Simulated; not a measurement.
**Single-point calculation of C2H3NSi**

The run: single-point calculation of C2H3NSi. Method and program: RKS wB97M-V/def2-TZVPP.

The geometry is a minimum found at another level. The geometry comes from this level: PBE0-D4/def2-TZVP.

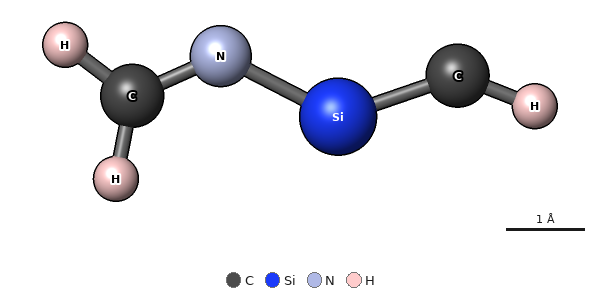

Fig. 1: The structure as given in the input (ball-and-stick view, seen on its broad side).

### Input
```yaml
crystal:
  periodic: [false, false, false]
  atoms:
    - {symbol: C, position_ang: [-2.106196, -0.412026, -1.289807]}
    - {symbol: Si, position_ang: [-0.898648, 0.157920, -0.330650]}
    - {symbol: N, position_ang: [0.674673, -0.405406, 0.066297]}
    - {symbol: C, position_ang: [1.535129, 0.122012, 0.823685]}
    - {symbol: H, position_ang: [-3.105535, -0.144086, -1.601568]}
    - {symbol: H, position_ang: [2.496281, -0.382651, 0.962436]}
    - {symbol: H, position_ang: [1.404295, 1.064238, 1.369597]}
basis:
  gaussian: {orbitals: def2-TZVPP}
hamiltonian: {xc: {name: wB97M-V}}
```

Hardware: 2 threads of Arm Neoverse V2, 23 GiB of memory available, shared host.

Run as:
```bash
dft run in.yaml --threads 2 --pin off --events-out ev --progress --plain --max-ram 4352MiB
```

### Output
```
Functional definition: wB97M-V
  name "wB97M-V"
  cite "Mardirossian & Head-Gordon, J. Chem. Phys. 144, 214110 (2016) doi:10.1063/1.4952647"
  cite "Becke, J. Chem. Phys. 107, 8554 (1997) doi:10.1063/1.475007"
  cite "Vydrov & Van Voorhis, J. Chem. Phys. 133, 244103 (2010) doi:10.1063/1.3521275"
  # Of w^i u^j: cxij and so on, Table III.
  parameter omega = 0.3/bohr
  parameter cx = 0.15
  parameter cx01 = 1.007
  parameter cx10 = 0.259
  parameter css00 = 0.443
  parameter css04 = -1.437
  parameter css10 = -4.535
  parameter css20 = -3.390
  parameter css43 = 4.278
  parameter cos00 = 1.000
  parameter cos10 = 1.358
  parameter cos20 = 2.924
  parameter cos21 = -8.812
  parameter cos60 = -1.390
  parameter cos61 = 9.142
  parameter b = 6.0
  parameter c = 0.01
  gx(w, u) = 1 - cx + cx01*u + cx10*w
  gss(w, u) = css00 + css04*u^4 + css10*w + css20*w^2 + css43*w^4*u^3
  gos(w, u) = cos00 + cos10*w + (cos20 + cos21*u)*w^2 + (cos60 + cos61*u)*w^6
  exchange = spin_sum(e_x_unif_sr(omega)*gx(b97_w, b97_u_x)) + cx*exact_x_sr(omega) + exact_x_lr(omega)
  correlation = spin_sum(e_c_pw_mod_same_spin*gss(b97_w, b97_u_same))
      + integral(e_c_pw_mod_opposite_spin*gos(b97_w_opposite, b97_u_opposite)) + vv10(b, c)
983 factors; their error is unknown
223 factors; integrals over basis functions are off by at most 9.4e-6 eV
mean field evaluation 1: about -11476.6013 eV, gradient 6.0e1 eV
mean field evaluation 2: about -11467.6167 eV, gradient 7.7e1 eV
mean field evaluation 4: about -11485.2755 eV, gradient 7.1e0 eV
mean field evaluation 8: about -11485.3926 eV, gradient 1.5e-1 eV
mean field evaluation 16: about -11485.3991 eV, gradient 9.7e-4 eV
mean field -11485.39910803 eV, -422.0806321371 hartree, gradient 4.6e-5 eV, S^2 0.000000; 0 other end points of the search recorded, 0 dependent functions left out
reference -11485.39915255 eV, -422.0806337731 hartree; 18, 18 occupied and 159, 159 virtual orbitals, 983 factors
Total energy: -11485.39915255 eV, -422.0806337731 hartree
```

### Key numbers

```json
{"quantity": "outcome", "value": "converged"}
{"quantity": "total energy", "value": "−11485.3992 eV"}
{"quantity": "SCF solution under orbital rotations", "value": "stable"}
{"quantity": "wall time", "value": "8 s (CPU time 15 s)"}
{"quantity": "peak memory", "value": "0.43 GiB"}
```
